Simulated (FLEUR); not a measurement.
# Collinear magnetic orders of NaFeO2 with FLEUR, part 2 of 3

Aim: find out whether NaFeO2 carries moments, and which collinear order costs least.

FLEUR MaX-R8.1; PBE with U = 4.5 eV on Fe d; all-electron FLAPW, Dirac cores, scalar-relativistic bands.

So far, largest spin moment in the muffin-tin sphere (μB): step 2 (run 1 (ferro +)) 4.27.

## (3) Order 2, typed as antiferro q=(1/2,1/2,1/2) +-

An opposed order shows whether neighbours prefer unlike signs.

The cell is doubled to 8 atoms to hold this order. The mesh is halved along the doubled vector, so that both cells sample the same points. The k list default-1 (kpts.xml, not shown) is a Γ-centred 5×10×10 mesh.

Input file inp.xml:

```
<?xml version="1.0" encoding="UTF-8" standalone="no"?>
<fleurInput fleurInputVersion="0.39">
   <comment>
      NaFeO2
   </comment>
   <calculationSetup>
      <cutoffs Kmax="4.38" Gmax="13.1" GmaxXC="13.1" numbands="0"/>
      <scfLoop itmax="120" minDistance="0.0001" maxIterBroyd="15" imix="Anderson" alpha="0.05" precondParam="0.0" spinf="2.0" sdNocoIR="T"/>
      <coreElectrons ctail="T" frcor="F" kcrel="0" coretail_lmax="0"/>
      <xcFunctional name="pbe" relativisticCorrections="F"/>
      <magnetism jspins="2"/>
      <soc l_soc="F" theta="0.0" phi="0.0" spav="F"/>
      <expertModes spex="0" secvar="F"/>
      <geometryOptimization l_f="F" forcealpha="1.0" forcemix="BFGS" epsdisp="0.00001" epsforce="0.00001"/>
      <ldaU l_linMix="F" mixParam="0.05" spinf="1.0"/>
   </calculationSetup>
   <cell>
      <bzIntegration valenceElectrons="74.0" mode="hist" fermiSmearingEnergy="0.00183747">
         <kPointListSelection listName="default-1"/>
         <xi:include xmlns:xi="http://www.w3.org/2001/XInclude" href="kpts.xml"> </xi:include>
      </bzIntegration>
      <xi:include xmlns:xi="http://www.w3.org/2001/XInclude" href="sym.xml"> </xi:include>
      <bulkLattice scale="1.0">
         <bravaisMatrix>
            <row-1>    5.7032047619149164     3.2927468044644024    20.1711434542502204</row-1>
            <row-2>    0.0000000000566918     3.2927468044644024    20.1711434542691173</row-2>
            <row-3>    2.8516023809763555    -1.6463734022888930    20.1711434542502204</row-3>
         </bravaisMatrix>
      </bulkLattice>
   </cell>
   <atomSpecies>
      <species name="Sodium (Na)" element="Na" atomicNumber="11">
         <mtSphere radius="2.8" gridPoints="925" logIncrement="0.012"/>
         <atomicCutoffs lmax="10" lnonsphr="8"/>
         <electronConfig flipSpins="F">
            <coreConfig>(1s1/2)</coreConfig>
            <valenceConfig>(2s1/2) (2p1/2) (2p3/2) (3s1/2)</valenceConfig>
            <stateOccupation state="(3s1/2)" spinUp="0.500000" spinDown="0.500000"/>
         </electronConfig>
         <energyParameters s="3" p="3" d="3" f="4"/>
         <lo type="SCLO" l="0" n="2" eDeriv="0"/>
         <lo type="SCLO" l="1" n="2" eDeriv="0"/>
      </species>
      <species name="Iron (Fe) 4.000" element="Fe" atomicNumber="26">
         <mtSphere radius="2.42" gridPoints="801" logIncrement="0.015"/>
         <atomicCutoffs lmax="10" lnonsphr="8"/>
         <electronConfig flipSpins="F">
            <coreConfig>(1s1/2) (2s1/2) (2p1/2) (2p3/2)</coreConfig>
            <valenceConfig>(3s1/2) (3p1/2) (3p3/2) (4s1/2) (3d3/2) (3d5/2)</valenceConfig>
            <stateOccupation state="(3d3/2)" spinUp="2.0" spinDown="0.4"/>
            <stateOccupation state="(3d5/2)" spinUp="3.0" spinDown="0.6"/>
         </electronConfig>
         <energyParameters s="4" p="4" d="3" f="4"/>
         <ldaU l="2" U="4.5" J="0.0" l_amf="F"/>
         <lo type="SCLO" l="0" n="3" eDeriv="0"/>
         <lo type="SCLO" l="1" n="3" eDeriv="0"/>
      </species>
      <species name="Iron (Fe) -4.000" element="Fe" atomicNumber="26">
         <mtSphere radius="2.42" gridPoints="801" logIncrement="0.015"/>
         <atomicCutoffs lmax="10" lnonsphr="8"/>
         <electronConfig flipSpins="F">
            <coreConfig>(1s1/2) (2s1/2) (2p1/2) (2p3/2)</coreConfig>
            <valenceConfig>(3s1/2) (3p1/2) (3p3/2) (4s1/2) (3d3/2) (3d5/2)</valenceConfig>
            <stateOccupation state="(3d3/2)" spinUp="0.4" spinDown="2.0"/>
            <stateOccupation state="(3d5/2)" spinUp="0.6" spinDown="3.0"/>
         </electronConfig>
         <energyParameters s="4" p="4" d="3" f="4"/>
         <ldaU l="2" U="4.5" J="0.0" l_amf="F"/>
         <lo type="SCLO" l="0" n="3" eDeriv="0"/>
         <lo type="SCLO" l="1" n="3" eDeriv="0"/>
      </species>
      <species name="Oxygen (O)" element="O" atomicNumber="8">
         <mtSphere radius="1.37" gridPoints="453" logIncrement="0.023"/>
         <atomicCutoffs lmax="6" lnonsphr="4"/>
         <electronConfig flipSpins="F">
            <coreConfig>(1s1/2)</coreConfig>
            <valenceConfig>(2s1/2) (2p1/2) (2p3/2)</valenceConfig>
            <stateOccupation state="(2p1/2)" spinUp="0.666667" spinDown="0.666667"/>
            <stateOccupation state="(2p3/2)" spinUp="1.333333" spinDown="1.333333"/>
         </electronConfig>
         <energyParameters s="2" p="2" d="3" f="4"/>
      </species>
   </atomSpecies>
   <atomGroups>
      <atomGroup species="Sodium (Na)">
         <relPos label="                   1">-1.000/4.000 .0000000000 .0000000000</relPos>
         <relPos label="                   2">1.000/4.000 .0000000000 .0000000000</relPos>
         <force calculate="T" relaxXYZ="TTT"/>
      </atomGroup>
      <atomGroup species="Iron (Fe) 4.000">
         <relPos label="                   3">1.000/2.000 1.000/2.000 1.000/2.000</relPos>
         <force calculate="T" relaxXYZ="TTT"/>
      </atomGroup>
      <atomGroup species="Iron (Fe) -4.000">
         <relPos label="                   4">.0000000000 1.000/2.000 1.000/2.000</relPos>
         <force calculate="T" relaxXYZ="TTT"/>
      </atomGroup>
      <atomGroup species="Oxygen (O)">
         <relPos label="                   5">.3674305800 -.2348611600 -.2348611600</relPos>
         <relPos label="                   7">-.3674305800 .2348611600 .2348611600</relPos>
         <force calculate="T" relaxXYZ="TTT"/>
      </atomGroup>
      <atomGroup species="Oxygen (O)">
         <relPos label="                   6">-.1325694200 -.2348611600 -.2348611600</relPos>
         <relPos label="                   8">.1325694200 .2348611600 .2348611600</relPos>
         <force calculate="T" relaxXYZ="TTT"/>
      </atomGroup>
   </atomGroups>
   <output dos="F" band="F" slice="F">
      <bandDOS minEnergy="-.5*Htr" maxEnergy="0.5*Htr" sigma="0.015" storeEVData="T"/>
      <plotting iplot="0" polar="F">
         <plot TwoD="T" vec1="  1.0  0.0  0.0" vec2="  0.0  1.0  0.0" vec3="  0.0  0.0  1.0" zero="  0.0  0.0  0.0" file="plot"/>
      </plotting>
      <moessbauerParams electricFieldGradient="F" isomerShift="F" coreHyperfine="F" valenceHyperfine="F"/>
   </output>
</fleurInput>
```

Input file crystal.txt:

```
NaFeO2
&input film=F cartesian=F /
3.01800598916  1.74244657022  10.67410943399
0.00000000003  1.74244657022  10.67410943400
1.50900299459  -0.87122328514  10.67410943399
1.8897261246
1.0 1.0 1.0

8
11 0.00000000000  0.00000000000  0.00000000000
11 0.50000000000  0.00000000000  0.00000000000
26 0.75000000000  0.50000000000  0.50000000000 : 4.000
26 0.25000000000  0.50000000000  0.50000000000 : -4.000
8 0.61743058000  0.76513884000  0.76513884000
8 0.11743058000  0.76513884000  0.76513884000
8 0.88256942000  0.23486116000  0.23486116000
8 0.38256942000  0.23486116000  0.23486116000

&kpt div1=5 div2=10 div3=10 gamma=T /
```

Run with:

```sh
OMP_NUM_THREADS=1 inpgen -f crystal.txt > inpgen.log  # inp.xml is then edited as shown
OMP_NUM_THREADS=1 mpirun -n 4 fleur_MPI > fleur.log
```

What it wrote:

```text
[banner, memory and clock lines left out]
Welcome to FLEUR        (www.flapw.de)
      MaX-Release 8.1          (www.max-centre.eu)

 ========== k-point set info ==========
 Selected k-point list: default-1
 k-point list type: mesh
 0 x 0 x 0
 Number of k points: 144

 ------------Calculation Setup---------------------------
 Number of PE/node        :            4
 Number of OMP-threads    :            1
 k-points in parallel     :            4
 pe's per k-point         :            1
 No of k-point loops      :           36
 Eigenvalue solver        :       lapack
 Number of basis functions:          870
 Approximate size of matrices (H+S) per k-point:         0.011 GB
 no density matrix found ... skipping LDA+U
 Reset of history
 Iteration:     1   Distance:      29.74769676 me/bohr^3
 Iteration:     2   Distance:      25.74154553 me/bohr^3
 Iteration:     3   Distance:      21.53993894 me/bohr^3
 Iteration:     4   Distance:      12.15499573 me/bohr^3
 Iteration:     5   Distance:      12.37258889 me/bohr^3
 Iteration:     6   Distance:       3.61357178 me/bohr^3
 Iteration:     7   Distance:       2.77724152 me/bohr^3
 Iteration:     8   Distance:       2.53156494 me/bohr^3
 Iteration:     9   Distance:       1.09606469 me/bohr^3
 Iteration:    10   Distance:       0.61173613 me/bohr^3
 Iteration:    11   Distance:       0.10030418 me/bohr^3
 Iteration:    12   Distance:       0.10394360 me/bohr^3
 Iteration:    13   Distance:       0.02751110 me/bohr^3
 Iteration:    14   Distance:       0.02072178 me/bohr^3
 Iteration:    15   Distance:       0.00656893 me/bohr^3
 Iteration:    16   Distance:       0.00280233 me/bohr^3
 Iteration:    17   Distance:       0.00268976 me/bohr^3
 Iteration:    18   Distance:       0.00139067 me/bohr^3
 Iteration:    19   Distance:       0.00072783 me/bohr^3
 Iteration:    20   Distance:       0.00028438 me/bohr^3
 Iteration:    21   Distance:       0.00009907 me/bohr^3

 ********************************************************************
 Run finished successfully
 Stop message:
   all done
 ********************************************************************

--- out.xml (last complete iteration) ---
<iteration numberForCurrentRun="   21" overallNumber="   21">
         [... left out ...]
         <bandgap value="1.7649499892" units="eV"/>
         <sumValenceSingleParticleEnergies value="-35.4469750597" units="Htr"/>
         <FermiEnergy value="0.3800185240" units="Htr"/>
         <valenceDensity>
            <mtCharges spin="1">
               <mtCharge atomType="1" total="4.4187202" s="1.0994564" p="3.1431939" d="0.1083132" f="0.0432492"/>
               <mtCharge atomType="2" total="9.5576913" s="1.2030743" p="3.2680289" d="4.9996017" f="0.0610637"/>
               <mtCharge atomType="3" total="5.2929705" s="1.1763008" p="3.2465775" d="0.7904029" f="0.0572607"/>
               <mtCharge atomType="4" total="2.0608221" s="0.6721352" p="1.3873826" d="0.0012025" f="0.0000786"/>
               <mtCharge atomType="5" total="2.3254264" s="0.6884743" p="1.6343043" d="0.0022957" f="0.0002924"/>
            </mtCharges>
            <mtCharges spin="2">
               <mtCharge atomType="1" total="4.4187202" s="1.0994564" p="3.1431939" d="0.1083132" f="0.0432492"/>
               <mtCharge atomType="2" total="5.2929705" s="1.1763008" p="3.2465775" d="0.7904029" f="0.0572607"/>
               <mtCharge atomType="3" total="9.5576913" s="1.2030743" p="3.2680289" d="4.9996017" f="0.0610637"/>
               <mtCharge atomType="4" total="2.3254264" s="0.6884743" p="1.6343043" d="0.0022957" f="0.0002924"/>
               <mtCharge atomType="5" total="2.0608221" s="0.6721352" p="1.3873826" d="0.0012025" f="0.0000786"/>
            </mtCharges>
            <spinDependentCharge spin="1" total="37.0000000" interstitial="4.5394008" mtSpheres="32.4605992"/>
            <spinDependentCharge spin="2" total="37.0000000" interstitial="4.5394008" mtSpheres="32.4605992"/>
            <totalCharge value="74.0000000000"/>
         </valenceDensity>
         [... left out ...]
         <magneticMomentsInMTSpheres units="muBohr">
            <globalMagMoment atomType="1" vec="0.00000   0.00000   0.00000"/>
            <localMagMoment atomType="1" vec="0.00000   0.00000   0.00000"/>
            <globalMagMoment atomType="2" vec="0.00000   0.00000   4.26472"/>
            <localMagMoment atomType="2" vec="0.00000   0.00000   4.26472"/>
            <globalMagMoment atomType="3" vec="0.00000   0.00000  -4.26472"/>
            <localMagMoment atomType="3" vec="0.00000   0.00000  -4.26472"/>
            <globalMagMoment atomType="4" vec="0.00000   0.00000  -0.26460"/>
            <localMagMoment atomType="4" vec="0.00000   0.00000  -0.26460"/>
            <globalMagMoment atomType="5" vec="0.00000   0.00000   0.26460"/>
            <localMagMoment atomType="5" vec="0.00000   0.00000   0.26460"/>
         </magneticMomentsInMTSpheres>
         [... left out ...]
         <totalEnergy value="    -3171.4615478791" units="Htr">
            <sumOfEigenvalues value="    -1775.5915626581">
               <coreElectrons value="-1740.1445875983"/>
               <valenceElectrons value="-35.4469750597"/>
            </sumOfEigenvalues>
            <densityCoulombPotentialIntegral value="-4754.3987343781"/>
            <densityEffectivePotentialIntegral value="-4980.9317341088"/>
            <chargeDenXCDenIntegral value="-175.0208211538"/>
            <FockExchangeEnergyValence value="0.0000000000"/>
            <FockExchangeEnergyCore value="0.0000000000"/>
         [... left out ...]
            <dftUCorrection value="-0.8583188924"/>
            <tkbTimesEntropy value="0.0000000000"/>
            <freeEnergy value="-3171.4615478791"/>
            <extrapolationTo0K value="-3171.4615478791"/>
         </totalEnergy>
         [... left out ...]
         <ldaUDensityMatrixConvergence>
            <distance spin="1" distance="0.000001"/>
            <distance spin="2" distance="0.000001"/>
         </ldaUDensityMatrixConvergence>
         <densityConvergence units="me/bohr^3">
            <chargeDensity spin="1" distance="0.0000567038"/>
            <chargeDensity spin="2" distance="0.0000567138"/>
            <overallChargeDensity distance="0.0000990659"/>
            <spinDensity distance="0.0000552222"/>
         </densityConvergence>
      </iteration>
```

Run time: 16 min. Hardware: 4 MPI ranks of Intel Xeon Platinum 8375C at 2.90GHz (Ice Lake), shared host; peak memory 1.1 GiB.

Spin moment in the muffin-tin sphere by atom:

```csv
atom,spin moment in the muffin-tin sphere (μB)
Na1,0.00
Na2,0.00
Fe3,4.26
Fe4,-4.26
O5,-0.26
O6,0.26
O7,-0.26
O8,0.26
```

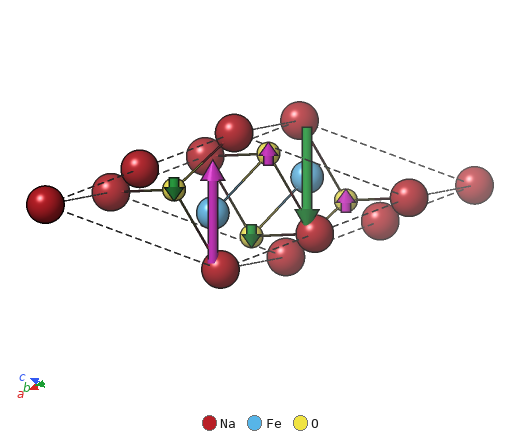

Spin moment in the muffin-tin sphere as arrows, the longest 4.26 μB. Up and down stand for the sign. Arrows give size and sign along the axis of quantisation, drawn up and down the page. Each arrow also spans its atom, so small moments look longer than they are. The two directions have two colours. Bonds to atoms that aren't drawn are left out. Some periodic images of atoms are drawn too.

Read from the output:

* free energy: -86299.8651 eV
* program's band gap on this mesh (in a metal only a level spacing): 1.765 eV
* magnetization: 0 μB
* final state: antiferromagnetic

It lies 1.93 meV a seeded atom under the first start, and its largest moment is 4.26 μB against 4.27 μB.

## (4) Start 3: antiferro q=(0,1/2,1/2) +-

An opposed order shows whether neighbours prefer unlike signs.

This order needs a doubled cell of 8 atoms. The mesh is halved along the doubled vector, so that both cells sample the same points. The k list default-1 (kpts.xml, not shown) is a Γ-centred 10×5×10 mesh.

inp.xml: that of step 3 with these lines changed.

```diff
@@ -24,5 +24,5 @@
          <bravaisMatrix>
-            <row-1>    5.7032047619149164     3.2927468044644024    20.1711434542502204</row-1>
-            <row-2>    0.0000000000566918     3.2927468044644024    20.1711434542691173</row-2>
-            <row-3>    2.8516023809763555    -1.6463734022888930    20.1711434542502204</row-3>
+            <row-1>    2.8516023809385609     1.6463734022699956    10.0855717271345586</row-1>
+            <row-2>   -5.7032047618960195     3.2927468044455050    20.1711434542502204</row-2>
+            <row-3>   -2.8516023810141502    -1.6463734022699956    20.1711434542691173</row-3>
          </bravaisMatrix>
@@ -85,4 +85,7 @@
       <atomGroup species="Sodium (Na)">
-         <relPos label="                   1">-1.000/4.000 .0000000000 .0000000000</relPos>
-         <relPos label="                   2">1.000/4.000 .0000000000 .0000000000</relPos>
+         <relPos label="                   1">.0000000000 .0000000000 .0000000000</relPos>
+         <force calculate="T" relaxXYZ="TTT"/>
+      </atomGroup>
+      <atomGroup species="Sodium (Na)">
+         <relPos label="                   2">.0000000000 1.000/2.000 .0000000000</relPos>
          <force calculate="T" relaxXYZ="TTT"/>
@@ -90,3 +93,3 @@
       <atomGroup species="Iron (Fe) 4.000">
-         <relPos label="                   3">1.000/2.000 1.000/2.000 1.000/2.000</relPos>
+         <relPos label="                   3">1.000/2.000 .0000000000 1.000/2.000</relPos>
          <force calculate="T" relaxXYZ="TTT"/>
@@ -94,3 +97,3 @@
       <atomGroup species="Iron (Fe) -4.000">
-         <relPos label="                   4">.0000000000 1.000/2.000 1.000/2.000</relPos>
+         <relPos label="                   4">1.000/2.000 1.000/2.000 1.000/2.000</relPos>
          <force calculate="T" relaxXYZ="TTT"/>
@@ -98,4 +101,4 @@
       <atomGroup species="Oxygen (O)">
-         <relPos label="                   5">.3674305800 -.2348611600 -.2348611600</relPos>
-         <relPos label="                   7">-.3674305800 .2348611600 .2348611600</relPos>
+         <relPos label="                   5">-.2348611600 .0000000000 -.2348611600</relPos>
+         <relPos label="                   7">.2348611600 .0000000000 .2348611600</relPos>
          <force calculate="T" relaxXYZ="TTT"/>
@@ -103,4 +106,4 @@
       <atomGroup species="Oxygen (O)">
-         <relPos label="                   6">-.1325694200 -.2348611600 -.2348611600</relPos>
-         <relPos label="                   8">.1325694200 .2348611600 .2348611600</relPos>
+         <relPos label="                   6">-.2348611600 1.000/2.000 -.2348611600</relPos>
+         <relPos label="                   8">.2348611600 1.000/2.000 .2348611600</relPos>
          <force calculate="T" relaxXYZ="TTT"/>
```

Input file crystal.txt:

```
NaFeO2
&input film=F cartesian=F /
1.50900299457  0.87122328513  5.33705471700
-3.01800598915  1.74244657021  10.67410943399
-1.50900299461  -0.87122328513  10.67410943400
1.8897261246
1.0 1.0 1.0

8
11 0.00000000000  0.00000000000  0.00000000000
11 0.00000000000  0.50000000000  0.00000000000
26 0.50000000000  0.00000000000  0.50000000000 : 4.000
26 0.50000000000  0.50000000000  0.50000000000 : -4.000
8 0.76513884000  0.00000000000  0.76513884000
8 0.76513884000  0.50000000000  0.76513884000
8 0.23486116000  0.00000000000  0.23486116000
8 0.23486116000  0.50000000000  0.23486116000

&kpt div1=10 div2=5 div3=10 gamma=T /
```

What it wrote:

```text
[banner, memory and clock lines left out]
Welcome to FLEUR        (www.flapw.de)
      MaX-Release 8.1          (www.max-centre.eu)

 ========== k-point set info ==========
 Selected k-point list: default-1
 k-point list type: mesh
 10 x 5 x 10
 Number of k points: 252

 [... set-up left out ...]
 no density matrix found ... skipping LDA+U
 Reset of history
 Iteration:     1   Distance:      29.70141498 me/bohr^3
 Iteration:     2   Distance:      25.74664735 me/bohr^3
 Iteration:     3   Distance:      21.50421158 me/bohr^3
[...]
[... left out ...]
            <freeEnergy value="-3171.4620214031"/>
            <extrapolationTo0K value="-3171.4620214031"/>
         </totalEnergy>
         [... left out ...]
         <ldaUDensityMatrixConvergence>
            <distance spin="1" distance="0.000006"/>
            <distance spin="2" distance="0.000006"/>
         </ldaUDensityMatrixConvergence>
         <densityConvergence units="me/bohr^3">
            <chargeDensity spin="1" distance="0.0000555251"/>
            <chargeDensity spin="2" distance="0.0000555252"/>
            <overallChargeDensity distance="0.0000911346"/>
            <spinDensity distance="0.0000634560"/>
         </densityConvergence>
      </iteration>
```

It took 22 min on 4 MPI ranks; peak memory 1.1 GiB.

Spin moment in the muffin-tin sphere by atom:

```csv
atom,spin moment in the muffin-tin sphere (μB)
Na1,0.03
Na2,-0.03
Fe3,4.23
Fe4,-4.23
O5,-0.09
O6,0.09
O7,-0.09
O8,0.09
```

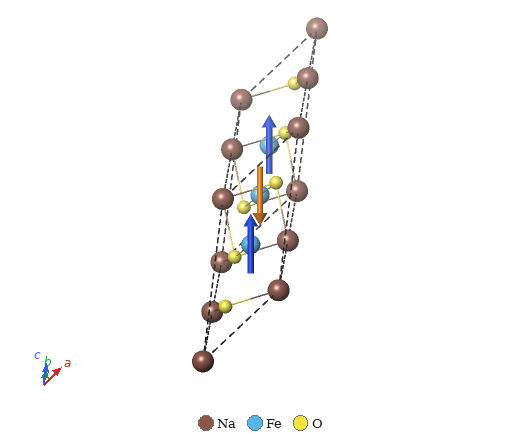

Spin moment in the muffin-tin sphere as arrows, the longest 4.23 μB. Up and down stand for the sign. Arrows give size and sign along the axis of quantisation, drawn up and down the page. The two directions have two colours. Bonds to atoms that aren't drawn are left out. Some periodic images of atoms are drawn too.

This step gave:

```yaml
free_energy: -86299.8780 eV
program_s_band_gap_on_this_mesh_in_a_metal_only_a_level_spacing: 2.014 eV
magnetization: 0 μB
final_state: antiferromagnetic
```

It lies 8.37 meV a seeded atom under the first start, and its largest moment is 4.23 μB against 4.27 μB.

[end of part 2 of 3]

[Logs and program files are shortened in this print: banners, set-up blocks, solver, clock and traceback lines can be left out without a mark of their own.]

[Logs are printed without paths, hosts, clocks, repeated set-up lines and the standing remarks that a program may print on its own settings, such as how far it seeks lower states.]

[Hosts, paths, dates, database ids (printed as entryN), source tags and the programs' standing remarks are cut or masked in the printed files.]

[Where a cell is said to come from a database of computed structures, the database is the Materials Project.]
